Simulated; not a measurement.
# Charge state −1 of B_Si in SiC (F-43m)

How does the lattice of SiC (F-43m) respond to B_Si at charge −1, and which states lie at the filling edge? The model is a cell of 54 host atoms with 1 Si taken out and 1 B put in.

Main program and level: unnamed code; plane-wave PAW DFT, r2SCAN; relaxation and single points of a defect supercell at fixed charge in a uniform background.

## 1. The structure

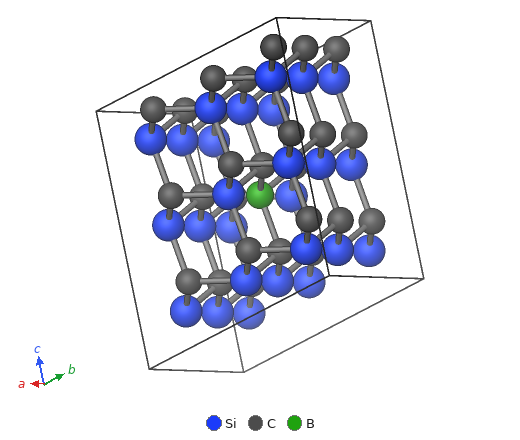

The starting structure, seen slightly off an axis (silicon blue, carbon dark grey, boron green).

The cell holds 54 atoms: 26 Si, 27 C and 1 B. Its edges and angles: a = 9.242 Å, b = 9.242 Å, c = 9.242 Å, α = 60.0°, β = 60.0°, γ = 60.0°. It derives from SiC (space group F-43m). Nearest the centre at fractional (0.333, 0.667, 0.667): B35 at 0.00 Å, C30 at 1.89 Å, C34 at 1.89 Å, C36 at 1.89 Å, C18 at 1.89 Å, Si25 at 3.08 Å, Si23 at 3.08 Å, Si13 at 3.08 Å. The cell carries charge −1.

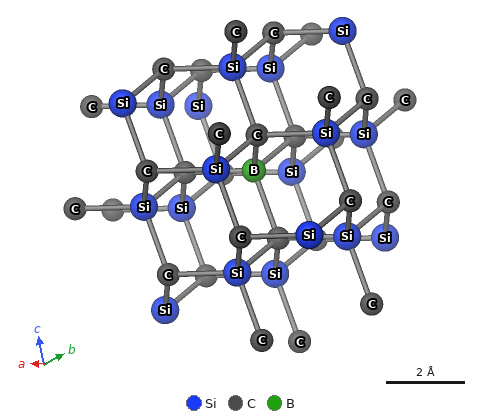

The atoms within 5 Å of the centre.

Structure file:

```xyz
54
Lattice="0.0000 6.5349 6.5349 6.5349 0.0000 6.5349 6.5349 6.5349 0.0000" Properties=species:S:1:pos:R:3 pbc="T T T"
Si    0.0000    0.0000    0.0000
C     1.0891    1.0891    1.0891
Si    2.1783    2.1783    0.0000
C     3.2674    3.2674    1.0891
Si    4.3566    4.3566    0.0000
C     5.4457    5.4457    1.0891
Si    2.1783    0.0000    2.1783
C     3.2674    1.0891    3.2674
Si    4.3566    2.1783    2.1783
C     5.4457    3.2674    3.2674
Si    6.5349    4.3566    2.1783
C     7.6240    5.4457    3.2674
Si    4.3566    0.0000    4.3566
C     5.4457    1.0891    5.4457
Si    6.5349    2.1783    4.3566
C     7.6240    3.2674    5.4457
Si    8.7132    4.3566    4.3566
C     9.8023    5.4457    5.4457
Si    0.0000    2.1783    2.1783
C     1.0891    3.2674    3.2674
Si    2.1783    4.3566    2.1783
C     3.2674    5.4457    3.2674
Si    4.3566    6.5349    2.1783
C     5.4457    7.6240    3.2674
Si    2.1783    2.1783    4.3566
C     3.2674    3.2674    5.4457
Si    4.3566    4.3566    4.3566
C     5.4457    5.4457    5.4457
Si    6.5349    6.5349    4.3566
C     7.6240    7.6240    5.4457
Si    4.3566    2.1783    6.5349
C     5.4457    3.2674    7.6240
Si    6.5349    4.3566    6.5349
C     7.6240    5.4457    7.6240
B     8.7132    6.5349    6.5349
C     9.8023    7.6240    7.6240
Si    0.0000    4.3566    4.3566
C     1.0891    5.4457    5.4457
Si    2.1783    6.5349    4.3566
C     3.2674    7.6240    5.4457
Si    4.3566    8.7132    4.3566
C     5.4457    9.8023    5.4457
Si    2.1783    4.3566    6.5349
C     3.2674    5.4457    7.6240
Si    4.3566    6.5349    6.5349
C     5.4457    7.6240    7.6240
Si    6.5349    8.7132    6.5349
C     7.6240    9.8023    7.6240
Si    4.3566    4.3566    8.7132
C     5.4457    5.4457    9.8023
Si    6.5349    6.5349    8.7132
C     7.6240    7.6240    9.8023
Si    8.7132    8.7132    8.7132
C     9.8023    9.8023    9.8023
```

Screening for the image-charge correction: ε∞ = 7.06, ε0 = 10.43, computed on the host (DFPT, PBEsol, on the r2SCAN cell), and a cell off the functional's own equilibrium shifts the ionic part.

The cell's shortest repeat is 9.2 Å.

## 2. Relaxing the atoms, r2SCAN

Random displacements of about 0.05 Å break the site symmetry at the start, so that the relaxation can reach a distorted minimum if there is one. Forces are taken on a 2×2×2 shifted mesh. The cell holds 1 electron more than the neutral one, with a uniform background that keeps it neutral on the whole.

Contents of qm1.relax/input.yaml:

```yaml
crystal:
  lattice:
    - [0.0, 2.17829624, 2.17829624]
    - [2.17829624, 0.0, 2.17829624]
    - [2.17829624, 2.17829624, 0.0]
  atoms:
    - { symbol: Si, position: [0.0, 0.0, 0.0] }
    - { symbol: C, position: [0.25, 0.25, 0.25] }
  supercell: [3, 3, 3]
  defects: [{ substitution: { at: 34, symbol: B } }]
total_charge: -1
basis:
  ecutwfc: 500
  xc_grid: 2
hamiltonian:
  xc: r2scan
  pseudopotentials: { kind: paw, paw: { folder: soft_1 } }
kpoints:
  mp_grid: { grid: [2, 2, 2], shift: [0.5, 0.5, 0.5] }
scf:
  occupations: { method: fixed }
  max_iter: 60
output:
  forces: true
  charged_corrections: { epsilon: 7.06, static_epsilon: 10.43 }
relax:
  f_tol: 0.02
  max_steps: 80
  random_displacement: { amplitude: 0.05, seed: 4575 }
checkpoint:
  write: "../qm1.relax.run"
  compress: false
  write_wavefunctions: true
  write_every: 100000
```

On the command line:

```
dft run input.yaml --threads 4 --pin off --max-ram 7536MiB --backend cpu --events-out ev --progress --plain --runs-dir out
```

Numbers of over 12 decimals in the logs are rounded to 6 here.

Output:

```text
[... repeated set-up lines and file paths are left out, and long positions are rounded to six places ...]
Engine: dft, aarch64-unknown-linux-gnu
Pseudopotentials: kind: paw
Pseudopotential: Si, paw, valence charge 4, recommended cutoff 500 eV (meta_gga), soft_1/Si.paw
Pseudopotential: C, paw, valence charge 4, recommended cutoff 500 eV (meta_gga), soft_1/C.paw
Pseudopotential: B, paw, valence charge 3, recommended cutoff 500 eV (meta_gga), soft_1/B.paw
Functional definition: r2SCAN
  parameter k0 = 0.174
  parameter k1 = 0.065
  parameter a1 = 4.9479
  exchange = r2scan_x(k0 = k0, k1 = k1, a1 = a1)
  correlation = r2scan_c
Crystal: 54 atoms, lattice volume = 558.142 Å³
Basis set: ecut = 500 eV, 14163 PW (Γ), exchange–correlation on 144×144×144 points (8 copies of the dense FFT grid, shifted against one another)
Bands: 162, of which v1, the nominal top of the filled ones, is band 108 counted from 1 (107 counted from 0)
Symmetry: 1 space group operations
k-points: 4 of 8 (time reversal used)
Non-local potential: Si, projectors of the file, l = 0: 2, l = 1: 2, l = 2: 1
Non-local potential: C, projectors of the file, l = 0: 2, l = 1: 2, l = 2: 1
Non-local potential: B, projectors of the file, l = 0: 2, l = 1: 2, l = 2: 1
PAW form: soft (Blöchl's): semilocal exchange-correlation on the pseudo side does not see the compensation charge
PAW frozen core: Si, regenerated for the run's functional (the file was generated under x = pbe(κ = 0.804, μ = 0.219515), c = pbe(β = 0.066725))
PAW frozen core: C, regenerated for the run's functional (the file was generated under x = pbe(κ = 0.804, μ = 0.219515), c = pbe(β = 0.066725))
PAW frozen core: B, regenerated for the run's functional (the file was generated under x = pbe(κ = 0.804, μ = 0.219515), c = pbe(β = 0.066725))
PAW one-centre angular grid: Si, 302 points (default); XC on 160 Gauss nodes
PAW one-centre angular grid: C, 302 points (default); XC on 219 of its mesh's 2255 points in the sphere
PAW one-centre angular grid: B, 302 points (default); XC on 223 of its mesh's 2233 points in the sphere
Initial density: superposition of atomic densities (chi_scale 0.1, normalization cell, long waves kept (reshape's long-wave potential 0.04 eV rms))
Initial wavefunctions: pseudopotential atomic-orbital guess
Functional: x = r2scan, c = r2scan; τ floored in thin density (d = 2e-4 eV/Å³)
SCF iter   1: F=—  HF=-23596.854680 eV  |F-HF|=—  |Δ(HF+E_count)|=         —  Δρ=1.30e-1  dr2=1.16e2  dr2_τ=1.36e1  ethr=3.10e-3  ⟨swp⟩=5.0  Hψ=2267  notcnv=0  defer=204
preconditioner: auto → Resta (q_TF=auto, 2.329 Å⁻¹)  ε∞=3.9  [insulator: Δε(μ)=3.430 eV  Ē_g=13.549 eV  n_scr=112 (ndim 8)  ℏωp=23.1 eV  f_vac=0.000  ε∞_Penn≈3.9]
SCF iter   2: F=—  HF=-23568.367279 eV  |F-HF|=—  |Δ(HF+E_count)|=    2.85e1  Δρ=4.89e-2  dr2=1.25e1  dr2_τ=1.30e0  ethr=3.10e-3  ⟨swp⟩=3.8  Hψ=1490  notcnv=0  defer=198
SCF iter   3: F=—  HF=-23569.103260 eV  |F-HF|=—  |Δ(HF+E_count)|=   7.36e-1  Δρ=1.86e-2  dr2=1.27e0  dr2_τ=4.39e-2  ethr=3.10e-3  ⟨swp⟩=2.0  Hψ=869  notcnv=0  defer=204
SCF iter   4: F=—  HF=-23569.344851 eV  |F-HF|=—  |Δ(HF+E_count)|=   2.42e-1  Δρ=1.75e-3  dr2=1.21e-2  dr2_τ=1.78e-3  ethr=5.90e-4  ⟨swp⟩=3.0  Hψ=903  notcnv=0  defer=204
SCF iter   5: F=—  HF=-23569.346563 eV  |F-HF|=—  |Δ(HF+E_count)|=   1.71e-3  Δρ=4.96e-4  dr2=1.32e-3  dr2_τ=1.81e-4  ethr=5.61e-6  ⟨swp⟩=2.0  Hψ=842  notcnv=0  defer=208
SCF iter   6: F=—  HF=-23569.346485 eV  |F-HF|=—  |Δ(HF+E_count)|=   7.75e-5  Δρ=1.25e-4  dr2=9.87e-5  dr2_τ=1.03e-5  ethr=6.10e-7  ⟨swp⟩=2.0  Hψ=995  notcnv=0  defer=208
SCF iter   7: F=-23569.346498 eV  HF=-23569.346498 eV  |F-HF|=6.69e-7  |Δ(HF+E_count)|=   1.27e-5  Δρ=2.79e-5  dr2=3.50e-6  dr2_τ=1.82e-7  ethr=4.63e-9  ⟨swp⟩=5.0  Hψ=2226  notcnv=0
SCF 1 converged in 7 iterations: F = -23569.346498 eV  dr2 = 3.50e-6
  greatest PAW one-centre occupation: 0.666 electrons in one spin orbital (limit 2), on the C atom at site 47 (counted from 0), in its partial waves of l = 0
relax step   1: F+E_penalty+E_count = -23569.34649838 eV  Δ(F+E_penalty+E_count) = +0.000e0 eV  max|allowed force component| = 2.397e0 eV/Å  Δτ_max = 0.0000 Å  (7 SCF iters, dr2 threshold 1.00e-5 eV, accepted)
[... the SCF cycles and remarks between the steps are left out from here to the last step ...]
relax step   2: F+E_penalty+E_count = -23570.93698873 eV  Δ(F+E_penalty+E_count) = -1.590e0 eV  max|allowed force component| = 1.109e0 eV/Å  Δτ_max = 0.1035 Å  (5 SCF iters, dr2 threshold 1.00e-4 eV, accepted)
relax step   3: F+E_penalty+E_count = -23571.40791777 eV  Δ(F+E_penalty+E_count) = -4.709e-1 eV  max|allowed force component| = 8.099e-2 eV/Å  Δτ_max = 0.0443 Å  (5 SCF iters, dr2 threshold 7.69e-5 eV, accepted)
relax step   4: F+E_penalty+E_count = -23571.41012195 eV  Δ(F+E_penalty+E_count) = -2.204e-3 eV  max|allowed force component| = 7.990e-3 eV/Å  Δτ_max = 0.0047 Å  (5 SCF iters, dr2 threshold 4.10e-7 eV, accepted)
iter 1 solved again at ethr=1.61e-11 eV; its pass at ethr=3.10e-3 eV (dr2=3.47e-8 eV) is discarded
SCF iter   1: F=—  HF=-23571.410122 eV  |F-HF|=—  |Δ(HF+E_count)|=         —  Δρ=2.35e-6  dr2=3.46e-8  dr2_τ=5.89e-9  ethr=1.61e-11  ⟨swp⟩=1.0  Hψ=1528  notcnv=0  defer=189
SCF iter   2: F=-23571.410122 eV  HF=-23571.410122 eV  |F-HF|=2.65e-9  |Δ(HF+E_count)|=  8.66e-10  Δρ=1.04e-6  dr2=5.46e-9  dr2_τ=4.02e-10  ethr=1.60e-11  ⟨swp⟩=4.0  Hψ=1588  notcnv=0
SCF 5 converged in 2 iterations: F = -23571.410122 eV  dr2 = 5.46e-9
relax step   5: F+E_penalty+E_count = -23571.41012197 eV  Δ(F+E_penalty+E_count) = -1.367e-8 eV  max|allowed force component| = 7.996e-3 eV/Å  Δτ_max = 0.0000 Å  (2 SCF iters, accepted)
NSCF: frozen V_eff on 4 k-points
the band table was solved once a step of the walk had ended and its energy, with any forces and stress, was formed, with the checks that follow a solve (3857 applications of the Hamiltonian). They found nothing against the state; [...]
iter 1 solved again at ethr=2.53e-12 eV; its pass at ethr=3.10e-3 eV (dr2=5.46e-9 eV) is discarded
SCF iter   1: F=—  HF=-23571.410122 eV  |F-HF|=—  |Δ(HF+E_count)|=         —  Δρ=1.04e-6  dr2=5.45e-9  dr2_τ=4.01e-10  ethr=2.53e-12  ⟨swp⟩=2.0  Hψ=2234  notcnv=0
SCF iter   2: F=-23571.410122 eV  HF=-23571.410122 eV  |F-HF|=1.33e-9  |Δ(HF+E_count)|=   2.13e-9  Δρ=6.43e-7  dr2=2.05e-9  dr2_τ=4.25e-11  ethr=2.52e-12  ⟨swp⟩=3.0  Hψ=1318  notcnv=0
SCF 6 converged in 2 iterations: F = -23571.410122 eV  dr2 = 2.05e-9
NSCF: frozen V_eff on 4 k-points
the band table was solved once a step of the walk had ended and its energy, with any forces and stress, was formed, with the checks that follow a solve (2409 applications of the Hamiltonian). They found nothing against the state; [...]
SCF converged after 2 iterations
Free energy (F): -23571.410122 eV
Harris-Foulkes:  -23571.410122 eV  (|F-HF|=1.33e-9)
Internal energy: -23571.410122 eV  (E = F + TS)
E sigma→0 (E₀):  -23571.410122 eV
Fermi energy:    9.243527 eV
--- Per-component energies (eV) ---
  E_band       = 664.080884
  E_kinetic    = 3613.791953
  E_local      = -2578.646915  (includes V_loc(G=0)·N_el)
  E_nonlocal   = 1175.467354
  E_hartree    = 867.371339
  E_xc         = -2721.138021
  E_vxc        = -3175.945106  (∫ρ·V_xc dr)
  E_paw        = -16298.571190  (= ΣΔE_a)
  E_vpaw       = -253.549711  (= ΣTr[D̂ρ^β])
  E_aug_tail   = 0.000384  (compensation charges beyond the density's cutoff)
  E_vtau       = 148.220271  (kinetic-family band-sum trace: ∫τ·v_τ [+ j·A + Jᵃ·Aᵃ] dr)
  E_ewald      = -7627.010428
  E_core_change = -2.674598  (= ΣΔE_core)
  E_smearing   = -0.000000  (= −TS)
  E_closure    = 0.000000  (closes the sum)
  E_deformation_potential = -17.871328  (in the stress; not in F)
  Σ components = -23571.410122   (vs F -23571.410122, Δ=0.00e0)
--- Forces (eV/Å), atoms counted from 1 ---
  atom   1  Si    -0.00130084     0.00102952    -0.00020881
  atom   2  C      0.00049008    -0.00071662     0.00142441
  [... 2 atoms left out ...]
  atom   5  Si    -0.00048006     0.00013323    -0.00283840
  [... 7 atoms left out ...]
  atom  13  Si    -0.00286272    -0.00038964    -0.00014846
  [... 4 atoms left out ...]
  atom  18  C      0.00624065     0.00057321     0.00258497
  [... 4 atoms left out ...]
  atom  23  Si    -0.00091541    -0.00128857    -0.00220559
  [... 6 atoms left out ...]
  atom  30  C     -0.00285638     0.00803976     0.00295706
  atom  31  Si    -0.00166857    -0.00158268    -0.00255443
  [... 2 atoms left out ...]
  atom  34  C      0.00166735     0.00460746     0.00800559
  atom  35  B      0.00275815     0.00129172    -0.00208495
  atom  36  C     -0.00069426     0.00174366     0.00719733
  [... 16 atoms left out ...]
  atom  53  Si    -0.00109298    -0.00090839    -0.00308643
  [... 1 atom left out ...]
  max |Σ_I F_I| component: 4.27e-3 eV/Å
--- Charged-cell corrections in eV (Makov–Payne, q = -1.000 e, ε = 10.430) ---
  F (periodic)     = -23571.410122  (uncorrected; the corrections below are reported, never added to it)
  E_corr1          = +0.242156  (monopole, q²α_M/2εL)
  F Makov-Payne    = -23571.167966  (F + E_corr1; no measured alignment; for a localised charge, not one spread in a band: unchecked)
  no potential alignment in this run, which stands beside a crystal: run the host's input off dft write-host-input, and read the two finished runs by dft place-levels (neither reads a slab, a wire or a sheet, whose cell leaves a vacuum)
--- Band table (eV) ---
  k-point 0: bands = ["-6.8047", "-5.7104", "-5.0338", "-5.0338", [... 154 left out ...] "17.6909", "17.7337", "18.1388", "18.1389"]
  k-point 1: bands = ["-6.4402", "-6.0648", "-5.7051", "-5.3636", [... 154 left out ...] "17.7788", "17.8496", "17.8590", "17.9678"]
  [... further k-points left out ...]
--- Relaxed structure (5 steps of the walk, 5 accepted, 0 SCFs on fresh bases) ---
  F+E_penalty+E_count = -23571.41012197 eV   max|allowed force component| = 7.996e-3 eV/Å
  atoms:
    - { symbol: Si, position: [-0.001063, 0.000679, -0.000159] }
    - { symbol: C, position: [0.081936, 0.084368, 0.083549] }
    [... 2 atoms left out ...]
    - { symbol: Si, position: [0.002159, -0.003546, 0.667353] }
    [... 7 atoms left out ...]
    - { symbol: Si, position: [0.002149, 0.668210, -0.004390] }
    [... 4 atoms left out ...]
    - { symbol: C, position: [0.096132, 0.746300, 0.745460] }
    [... 4 atoms left out ...]
    - { symbol: Si, position: [0.332426, -0.003597, 0.667378] }
    [... 6 atoms left out ...]
    - { symbol: C, position: [0.410466, 0.431975, 0.745462] }
    - { symbol: Si, position: [0.332429, 0.668203, -0.004420] }
    [... 2 atoms left out ...]
    - { symbol: C, position: [0.410481, 0.746304, 0.431093] }
    - { symbol: B, position: [0.331859, 0.667675, 0.666800] }
    - { symbol: C, position: [0.410446, 0.746264, 0.745463] }
    [... 16 atoms left out ...]
    - { symbol: Si, position: [0.660598, 0.668223, 0.667386] }
    [... 1 atom left out ...]
```

The job ended after 2 min (4 threads of Arm Neoverse V1, shared host; peak memory 2.7 GiB).

Relaxation path:

```csv
step,energy less that of the first step (eV),largest force component (eV/Å)
1,0.0000,2.3974
2,-1.5905,1.1089
3,-2.0614,0.0810
4,-2.0636,0.0080
5,-2.0636,0.0080
```

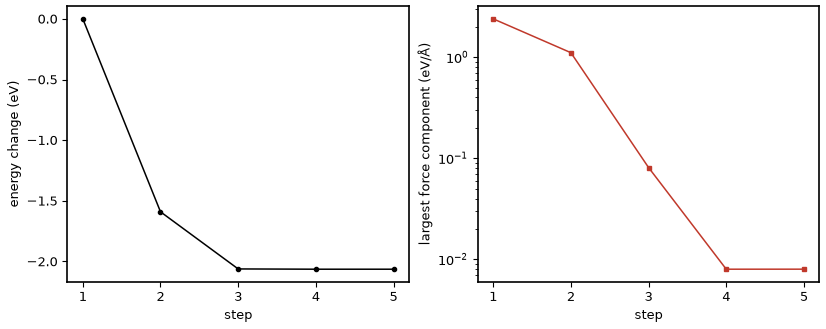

Energy and largest force along the relaxation.

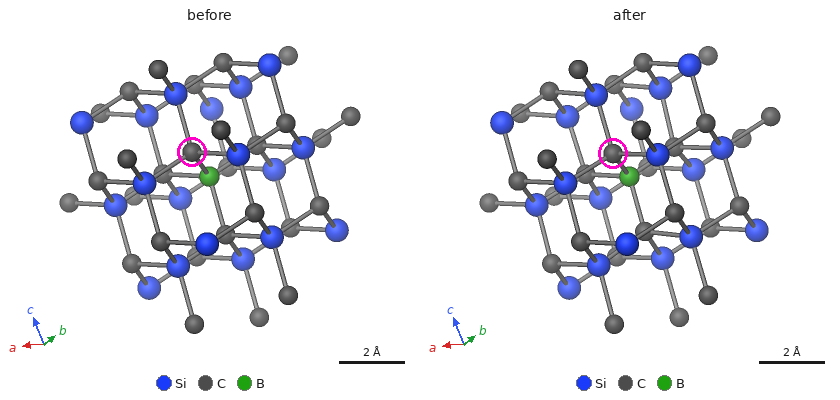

Before and after: the atoms that start within 5 Å of the centre. C36, which moves most, is ringed if it is among them.

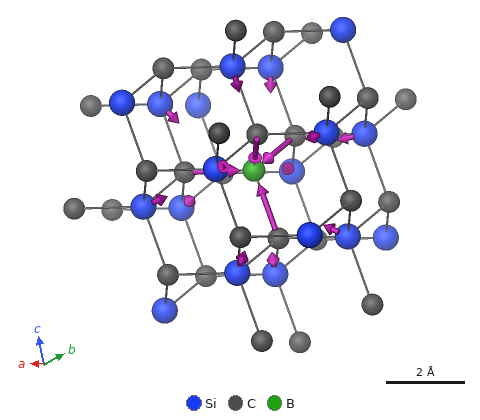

Displacements in the relaxation from the typed sites near the centre, exaggerated, the mean shift taken out; the longest in the cell stands for 0.11 Å.

The atoms that moved most (Å, from the sites as typed, ahead of the random displacement, the mean shift of all atoms taken out):

```csv
atom,dx,dy,dz,length
C36,-0.062,-0.062,-0.063,0.108
C30,0.062,-0.062,0.062,0.108
C34,0.062,0.062,-0.062,0.107
C18,-0.062,0.062,0.062,0.107
Si53,0.007,-0.027,-0.027,0.039
Si23,-0.027,0.007,-0.027,0.039
Si31,-0.027,-0.027,0.007,0.039
Si47,0.027,-0.027,-0.007,0.039
```

The largest force component ends at 0.0080 eV/Å, within the tolerance of 0.02 eV/Å. The energy fell by 2.06 eV, counted from the randomly displaced start.

Neighbours of B35 at the end:

```csv
atom,distance (Å)
C30,1.779
C34,1.779
C18,1.779
C36,1.780
Si33,3.042
Si17,3.042
Si29,3.042
Si51,3.043
Si47,3.043
Si5,3.043
Si21,3.043
Si13,3.043
Si25,3.043
Si23,3.043
Si53,3.043
Si31,3.044
```

[end of part 1 of 2]

[Logs are printed without paths, hosts, clocks, repeated set-up lines and the standing remarks that a program may print on its own settings, such as how far it seeks lower states.]

[Hosts, paths, dates, database ids (printed as entryN), source tags and the programs' standing remarks are cut or masked in the printed files.]

[A defect's name tells the site on which it was built; relaxed atoms can leave that site.]

[For some hosts the program warned that the k-mesh of the response run may be too coarse for force constants and the static dielectric constant; such warnings are not shown here.]
